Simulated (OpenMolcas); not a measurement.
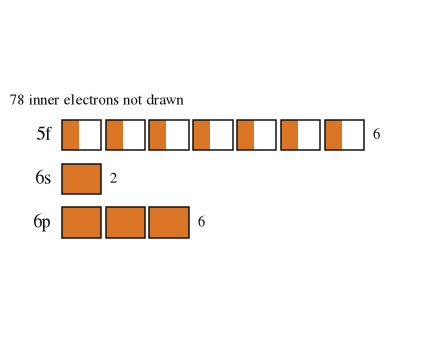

Figure 1. The outer shells of the leading configuration of the lowest level: a box for each of the 2l + 1 orbitals, shaded by the share of the shell that is filled, with the electron count at the right.

Cm⁴⁺: multiconfigurational calculation (part 1 of 2)

System: Cm⁴⁺, among 8 point charges of −0.25 e at 2.22 Å, hexagonal bipyramid (D6h), axial distortion 1.02, whose field is part of the energies.
Method: state-averaged CASSCF, active space 6 electrons in the shell 5f, basis ANO-RCC-VTZP, DKH2 scalar Hamiltonian, spin-orbit coupling by RASSI with atomic mean-field integrals (OpenMolcas).

**The input**
```
&GATEWAY
Coord
1

Cm 0.0 0.0 0.0
Basis=ANO-RCC-VTZP
Group=XYZ
NoMove
AngMom=0.0 0.0 0.0
AMFI
XField
4 Angstrom 0
2.220000 0.000000 0.000000 -0.250000
1.110000 1.922576 0.000000 -0.250000
1.110000 -1.922576 0.000000 -0.250000
0.000000 0.000000 2.264400 -0.250000
&SEWARD
&RASSCF
FileOrb=start.orb
Symmetry=1
Spin=7
nActEl=6 0 0
Inactive=21 22
Ras2=0 7
CIRoot=7 7 1
SDav=7
CIMx=300
Iter=120 100
PrWF=0.3
OrbListing=Nothing
MaxOrb=0
>>> COPY $Project.JobIph JOB001
&RASSCF
FileOrb=start.orb
Symmetry=1
Spin=5
nActEl=6 0 0
Inactive=21 22
Ras2=0 7
CIRoot=140 140 1
SDav=140
CIMx=300
Iter=120 100
PrWF=0.3
OrbListing=Nothing
MaxOrb=0
CIOnly
>>> COPY $Project.JobIph JOB002
&RASSCF
FileOrb=start.orb
Symmetry=1
Spin=3
nActEl=6 0 0
Inactive=21 22
Ras2=0 7
CIRoot=162 162 1
SDav=588
CIMx=300
Iter=120 100
PrWF=0.3
OrbListing=Nothing
MaxOrb=0
CIOnly
>>> COPY $Project.JobIph JOB003
&RASSCF
FileOrb=start.orb
Symmetry=1
Spin=1
nActEl=6 0 0
Inactive=21 22
Ras2=0 7
CIRoot=162 162 1
SDav=490
CIMx=300
Iter=120 100
PrWF=0.3
OrbListing=Nothing
MaxOrb=0
CIOnly
>>> COPY $Project.JobIph JOB004
&RASSI
NrOfJobIphs=3 7 91 72
1 2 3 4 5 6 7
1 2 3 4 5 6 7 8 9 10 11 12 13 14 15 16 17 18 19 20 21 22 23 24 25 26 27
28 29 30 31 32 33 34 35 36 37 38 39 40 41 42 43 44 45 46 47 48 49 50 51
52 53 54 55 56 57 58 59 60 61 62 63 64 65 66 67 68 69 70 71 72 73 74 75
76 77 78 79 80 81 82 83 84 85 86 87 88 89 90 91
1 2 3 4 5 6 7 8 9 10 11 12 13 14 15 16 17 18 19 20 21 22 23 24 25 26 27
28 29 30 31 32 33 34 35 36 37 38 39 40 41 42 43 44 45 46 47 48 49 50 51
52 53 54 55 56 57 58 59 60 61 62 63 64 65 66 67 68 69 70 71 72
IphNames
JOB001
JOB002
JOB003
EJob
SpinOrbit
DIPRint=1.0
SOCoupling=1000.0
Subsets=2
Property=9
'ANGMOM' 1 'ANGMOM' 2 'ANGMOM' 3 'MLTPL  1' 1 'MLTPL  1' 2 'MLTPL  1' 3
'AMFI' 1 'AMFI' 2 'AMFI' 3
SOProperty=3
'ANGMOM' 1 'ANGMOM' 2 'ANGMOM' 3
```

The file start.orb holds starting orbitals from an earlier step. A driver script formed the levels outside the program, from RASSI's spin-orbit matrix and the active-space energies, averaged over the components of each term or state.

Launched with:
```bash
OMP_NUM_THREADS=1 MOLCAS_MEM=2252 MOLCAS_PROJECT=a pymolcas a.inp > a.log  # once for each step of the input, in one work folder
```

**The program's output (extracts)**
```
--- SEWARD ---
Basis set label: CM.ANO-RCC...9S8P6D4F2G1H.

      Electronic valence basis set:
      ------------------
      Associated Effective Charge  96.000000 au
      Associated Actual Charge     96.000000 au
      Nuclear Model: Point charge

      Shell  nPrim  nBasis  Cartesian Spherical Contaminant
         s      26       9        X
         p      23       8        X
         d      17       6                 X
         f      13       4                 X
         g       5       2                 X
         h       3       1                 X
                  Relativistic Douglas-Kroll-Hess integrals:
                    - DKH order of Hamiltonian: 2
                    - DKH order of Properties : 0
                  Atomic mean-field integrals
--- RASSCF ---
Wave function specifications:
      -----------------------------

      Number of closed shell electrons          86
      Number of electrons in active shells       6
      Max number of holes in RAS1 space          0
      Max nr of electrons in RAS3 space          0
      Number of inactive orbitals               43
      Number of active orbitals                  7
      Number of secondary orbitals              70
      Spin quantum number                      3.0
      State symmetry                             1
Orbital specifications:
      -----------------------

      Symmetry species                           1   2
                                                ag  au
      Frozen orbitals                            0   0
      Inactive orbitals                         21  22
      Active orbitals                            0   7
      RAS1 orbitals                              0   0
      RAS2 orbitals                              0   7
      RAS3 orbitals                              0   0
      Secondary orbitals                        36  34
      Deleted orbitals                           0   0
      Number of basis functions                 57  63
      Number of CSFs                             7
      Number of root(s) required                 7
      Iter CI   SX   CI       RASSCF       Energy    max ROT     max BLB   max BLB  Level Ln srch  Step   QN
          iter iter root      energy       change     param      element    value   shift minimum  type update
 Nr of preliminary CI iterations:   1
      Total energies have been shifted. Add               -31000.00 au
        1   1   10    0  -190.18509081    0.00E+00   1.06E-01*  21  22 1  4.09E-01*  0.00   0.00    SX    NO
        2   1   11    0  -190.35792062   -1.73E-01*  5.78E-02   21  24 1 -1.85E-01*  0.00   0.00    SX    NO
        3   1   10    0  -190.38334543   -2.54E-02*  4.39E-02   21  24 1  1.14E-01*  0.00   0.00    SX    NO
        4   1   11    0  -190.39604336   -1.27E-02*  3.35E-02   21  24 1 -8.75E-02*  0.00   0.00    SX    NO
        5   1   10    0  -190.40185196   -5.81E-03*  1.34E-02   21  24 1  6.45E-02*  0.00   0.57    LS   YES
        6   1    9    0  -190.40993381   -8.08E-03*  1.82E-03   18  32 1 -3.90E-03*  0.00   1.08    QN   YES
        7   1    7    0  -190.40998665   -5.28E-05* -1.21E-04   28  51 2 -2.14E-04*  0.00   0.96    QN   YES
        8   1    6    0  -190.40998693   -2.82E-07*  2.06E-05   15  24 1  5.91E-05   0.00   0.90    QN   YES
        9   1    5    0  -190.40998693   -6.12E-09   5.74E-06   21  24 1 -4.83E-06   0.00   0.98    QN   YES
      Convergence after  9 iterations
       10   1    5    0  -190.40998693   -1.27E-10   5.74E-06   27  30 2  1.20E-06   0.00   0.98    QN   YES
      Natural orbitals and occupation numbers for root  1
      sym 2:   1.000000   0.000000   1.000000   1.000000   1.000000   1.000000   1.000000
      Natural orbitals and occupation numbers for root  2
      sym 2:   0.000000   1.000000   1.000000   1.000000   1.000000   1.000000   1.000000
      Natural orbitals and occupation numbers for root  3
      sym 2:   1.000000   1.000000   1.000000   0.000000   1.000000   1.000000   1.000000
::    RASSCF root number  1 Total energy: -31190.41168715
::    RASSCF root number  2 Total energy: -31190.41130372
::    RASSCF root number  3 Total energy: -31190.40944315
::    RASSCF root number  4 Total energy: -31190.40942462
::    RASSCF root number  5 Total energy: -31190.40942462
::    RASSCF root number  6 Total energy: -31190.40931264
::    RASSCF root number  7 Total energy: -31190.40931264
--- RASSCF ---
Wave function specifications:
      -----------------------------

      Number of closed shell electrons          86
      Number of electrons in active shells       6
      Max number of holes in RAS1 space          0
      Max nr of electrons in RAS3 space          0
      Number of inactive orbitals               43
      Number of active orbitals                  7
      Number of secondary orbitals              70
      Spin quantum number                      2.0
      State symmetry                             1
Orbital specifications:
      -----------------------

      Symmetry species                           1   2
                                                ag  au
      Frozen orbitals                            0   0
      Inactive orbitals                         21  22
      Active orbitals                            0   7
      RAS1 orbitals                              0   0
      RAS2 orbitals                              0   7
      RAS3 orbitals                              0   0
      Secondary orbitals                        36  34
      Deleted orbitals                           0   0
      Number of basis functions                 57  63
      Number of CSFs                           140
      Number of root(s) required               140
      Iter CI   SX   CI       RASSCF       Energy    max ROT     max BLB   max BLB  Level Ln srch  Step   QN
          iter iter root      energy       change     param      element    value   shift minimum  type update
 Nr of preliminary CI iterations:   1
        1   1    0    0-31190.23186592    0.00E+00   0.00E+00   27  43 2 -1.19E-02*  0.00   0.00    SX    NO
      Natural orbitals and occupation numbers for root  1
      sym 2:   0.787658   0.749866   0.908050   0.920500   0.904176   0.901442   0.828307
      Natural orbitals and occupation numbers for root  2
      sym 2:   0.787563   0.749914   0.906225   0.920459   0.906049   0.828297   0.901494
      Natural orbitals and occupation numbers for root  3
      sym 2:   0.921223   0.911497   0.784478   0.770405   0.810195   0.913821   0.888380
::    RASSCF root number  1 Total energy: -31190.31809466
::    RASSCF root number  2 Total energy: -31190.31809466
::    RASSCF root number  3 Total energy: -31190.31802672
::    RASSCF root number  4 Total energy: -31190.31802672
::    RASSCF root number  5 Total energy: -31190.31763496
::    RASSCF root number  6 Total energy: -31190.30742476
::    RASSCF root number  7 Total energy: -31190.30742476
::    RASSCF root number  8 Total energy: -31190.30736053
::    RASSCF root number  9 Total energy: -31190.30734758
::    RASSCF root number 10 Total energy: -31190.30728836
::    RASSCF root number 11 Total energy: -31190.30728836
::    RASSCF root number 12 Total energy: -31190.30712270
::    RASSCF root number 13 Total energy: -31190.30696850
::    RASSCF root number 14 Total energy: -31190.30692137
::    RASSCF root number 15 Total energy: -31190.30692137
::    RASSCF root number 16 Total energy: -31190.30680671
::    RASSCF root number 17 Total energy: -31190.30680671
::    RASSCF root number 18 Total energy: -31190.30664650
::    RASSCF root number 19 Total energy: -31190.30664650
::    RASSCF root number 20 Total energy: -31190.30659221
::    RASSCF root number 21 Total energy: -31190.30592847
::    RASSCF root number 22 Total energy: -31190.30592847
::    RASSCF root number 23 Total energy: -31190.30233038
::    RASSCF root number 24 Total energy: -31190.30233038
::    RASSCF root number 25 Total energy: -31190.30150437
::    RASSCF root number 26 Total energy: -31190.30139298
::    RASSCF root number 27 Total energy: -31190.30136623
::    RASSCF root number 28 Total energy: -31190.30130623
::    RASSCF root number 29 Total energy: -31190.30130623
::    RASSCF root number 30 Total energy: -31190.30123076
--- RASSCF ---
Wave function specifications:
      -----------------------------

      Number of closed shell electrons          86
      Number of electrons in active shells       6
      Max number of holes in RAS1 space          0
      Max nr of electrons in RAS3 space          0
      Number of inactive orbitals               43
      Number of active orbitals                  7
      Number of secondary orbitals              70
      Spin quantum number                      1.0
      State symmetry                             1
Orbital specifications:
      -----------------------

      Symmetry species                           1   2
                                                ag  au
      Frozen orbitals                            0   0
      Inactive orbitals                         21  22
      Active orbitals                            0   7
      RAS1 orbitals                              0   0
      RAS2 orbitals                              0   7
      RAS3 orbitals                              0   0
      Secondary orbitals                        36  34
      Deleted orbitals                           0   0
      Number of basis functions                 57  63
      Number of CSFs                           588
      Number of root(s) required               162
      Iter CI   SX   CI       RASSCF       Energy    max ROT     max BLB   max BLB  Level Ln srch  Step   QN
          iter iter root      energy       change     param      element    value   shift minimum  type update
 Nr of preliminary CI iterations:   1
        1   1    0    0-31190.22217726    0.00E+00   0.00E+00   27  43 2 -1.35E-02*  0.00   0.00    SX    NO
      Natural orbitals and occupation numbers for root  1
      sym 2:   0.873741   0.817880   0.856094   0.864770   0.856094   0.865710   0.865710
      Natural orbitals and occupation numbers for root  2
      sym 2:   0.877165   0.807103   0.864152   0.868959   0.861676   0.855716   0.865229
      Natural orbitals and occupation numbers for root  3
      sym 2:   0.877162   0.807107   0.861571   0.855500   0.864257   0.868194   0.866209
::    RASSCF root number  1 Total energy: -31190.24110992
::    RASSCF root number  2 Total energy: -31190.24104828
::    RASSCF root number  3 Total energy: -31190.24104828
::    RASSCF root number  4 Total energy: -31190.24008143
::    RASSCF root number  5 Total energy: -31190.24006532
::    RASSCF root number  6 Total energy: -31190.24006532
::    RASSCF root number  7 Total energy: -31190.24002466
::    RASSCF root number  8 Total energy: -31190.24002466
::    RASSCF root number  9 Total energy: -31190.23999639
::    RASSCF root number 10 Total energy: -31190.23971459
::    RASSCF root number 11 Total energy: -31190.23965301
::    RASSCF root number 12 Total energy: -31190.23965301
::    RASSCF root number 13 Total energy: -31190.23951516
::    RASSCF root number 14 Total energy: -31190.23951516
::    RASSCF root number 15 Total energy: -31190.23935655
::    RASSCF root number 16 Total energy: -31190.23933094
::    RASSCF root number 17 Total energy: -31190.23915521
::    RASSCF root number 18 Total energy: -31190.23915521
::    RASSCF root number 19 Total energy: -31190.23895728
::    RASSCF root number 20 Total energy: -31190.23895728
::    RASSCF root number 21 Total energy: -31190.23876423
::    RASSCF root number 22 Total energy: -31190.23876404
::    RASSCF root number 23 Total energy: -31190.23861696
::    RASSCF root number 24 Total energy: -31190.23861696
::    RASSCF root number 25 Total energy: -31190.23857902
::    RASSCF root number 26 Total energy: -31190.23857902
::    RASSCF root number 27 Total energy: -31190.23566671
::    RASSCF root number 28 Total energy: -31190.23563483
::    RASSCF root number 29 Total energy: -31190.23563483
::    RASSCF root number 30 Total energy: -31190.23562914
--- RASSCF ---
Wave function specifications:
      -----------------------------

      Number of closed shell electrons          86
      Number of electrons in active shells       6
      Max number of holes in RAS1 space          0
      Max nr of electrons in RAS3 space          0
      Number of inactive orbitals               43
      Number of active orbitals                  7
      Number of secondary orbitals              70
      Spin quantum number                      0.0
      State symmetry                             1
Orbital specifications:
      -----------------------

      Symmetry species                           1   2
                                                ag  au
      Frozen orbitals                            0   0
      Inactive orbitals                         21  22
      Active orbitals                            0   7
      RAS1 orbitals                              0   0
      RAS2 orbitals                              0   7
      RAS3 orbitals                              0   0
      Secondary orbitals                        36  34
      Deleted orbitals                           0   0
      Number of basis functions                 57  63
      Number of CSFs                           490
      Number of root(s) required               162
      Iter CI   SX   CI       RASSCF       Energy    max ROT     max BLB   max BLB  Level Ln srch  Step   QN
          iter iter root      energy       change     param      element    value   shift minimum  type update
 Nr of preliminary CI iterations:   1
        1   1    0    0-31190.17965910    0.00E+00   0.00E+00   27  43 2 -1.62E-02*  0.00   0.00    SX    NO
      Natural orbitals and occupation numbers for root  1
      sym 2:   0.840086   1.083651   0.432881   1.107598   0.726067   1.083652   0.726064
      Natural orbitals and occupation numbers for root  2
      sym 2:   0.913100   1.028507   0.575128   1.148740   0.985524   1.010921   0.338080
      Natural orbitals and occupation numbers for root  3
      sym 2:   0.998077   0.746364   0.785884   0.977782   0.281507   1.119871   1.090515
::    RASSCF root number  1 Total energy: -31190.20683881
::    RASSCF root number  2 Total energy: -31190.20681717
::    RASSCF root number  3 Total energy: -31190.20681717
::    RASSCF root number  4 Total energy: -31190.20677429
::    RASSCF root number  5 Total energy: -31190.20676229
::    RASSCF root number  6 Total energy: -31190.20676229
::    RASSCF root number  7 Total energy: -31190.20672366
::    RASSCF root number  8 Total energy: -31190.20637497
::    RASSCF root number  9 Total energy: -31190.20629450
::    RASSCF root number 10 Total energy: -31190.20629450
::    RASSCF root number 11 Total energy: -31190.20611744
::    RASSCF root number 12 Total energy: -31190.20611744
::    RASSCF root number 13 Total energy: -31190.20591868
::    RASSCF root number 14 Total energy: -31190.20588522
::    RASSCF root number 15 Total energy: -31190.20567714
::    RASSCF root number 16 Total energy: -31190.20567714
::    RASSCF root number 17 Total energy: -31190.20546689
::    RASSCF root number 18 Total energy: -31190.20546689
::    RASSCF root number 19 Total energy: -31190.20529388
::    RASSCF root number 20 Total energy: -31190.20529376
::    RASSCF root number 21 Total energy: -31190.20525676
::    RASSCF root number 22 Total energy: -31190.20525675
::    RASSCF root number 23 Total energy: -31190.20518410
::    RASSCF root number 24 Total energy: -31190.20518410
::    RASSCF root number 25 Total energy: -31190.20516396
::    RASSCF root number 26 Total energy: -31190.20516396
::    RASSCF root number 27 Total energy: -31190.20030893
::    RASSCF root number 28 Total energy: -31190.20030349
::    RASSCF root number 29 Total energy: -31190.20030349
::    RASSCF root number 30 Total energy: -31190.20029613
```

(Continued in part 2.) Outcome of the run: converged.

The OpenMolcas run behind this took 1.7 min of wall time on one thread (processor not recorded).
